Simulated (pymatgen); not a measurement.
# What a change of the lattice constants does to the lines of BaFe₂S₂O

BaFe₂S₂O in the monoclinic space group P2₁; a = 6.680 Å, b = 4.118 Å, c = 9.970 Å and β = 90.1° (computed by DFT). Kinematic patterns for X-rays of 0.6199 Å, computed for this cell and for copies with all axes scaled by +1.0 % and +2.0 %.

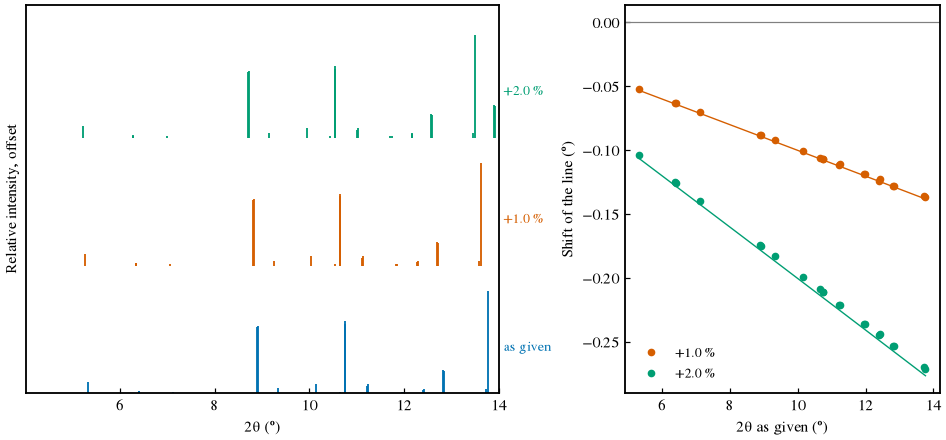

When every axis grows by 2.0 %, (100) at 5.32° moves by −0.10° and (013) at 13.77° by −0.27°. Differentiating Bragg's law gives Δ(2θ) = −2 tan θ · Δd/d (the curves on the right), so the same strain shifts lines at high angles most. That's why lattice constants are best taken from them. Whether BaFe₂S₂O takes this structure at room conditions isn't tested here.

Wall times of the underlying runs (pymatgen, X-ray powder pattern, BaFe2S2O): 3 runs, 1.3 s each, on 1 thread of Arm Neoverse V2, shared host.
